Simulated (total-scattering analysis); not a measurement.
# Pair distribution function of liquid RbBr

The sample is liquid RbBr at 1400 K, 600 atoms in a periodic box. The method: classical molecular dynamics, Lennard-Jones and Coulomb ion parameters for SPC/E (Joung and Cheatham, J. Phys. Chem. B 112, 9020 (2008)), full charges. The density is 2.06 g/cm³. All curves are averages over 8.4 ps. How it was made: 600 atoms placed at random at 2.89 g/cm³, melted at 1800 K for 8 ps, cooled at 100 K/ps. Whether it lies above its melting point isn't tested.

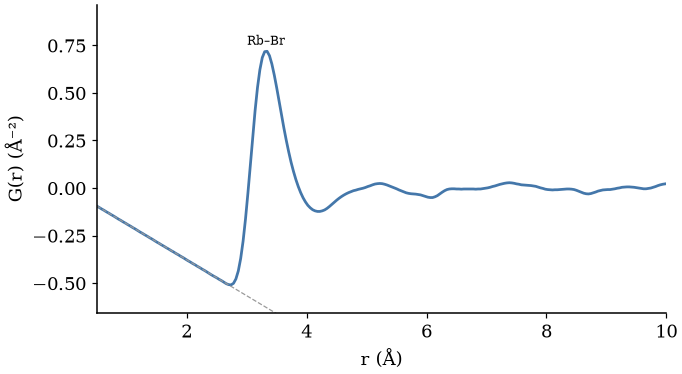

Here the peak at 3.32 Å comes mainly from Rb–Br pairs. Each Rb has 4.7 Br neighbours up to 5.02 Å, the first minimum of that pair's own function. The dashed line is −4πρ₀r, with 0.0150 atoms per Å³; G(r) runs along it at small r, where there are no pairs. The curve includes the broadening of a measurement up to Q = 20 Å⁻¹ with a Lorch window. It is the one for X-rays.

Unless a measurement is named, the values are calculated.

Measured cost: 18 s on 1 thread of Intel Xeon 6975P-C (Granite Rapids), shared host (LAMMPS, dynamics of 14150 steps in all, RbBr, 600 atoms).
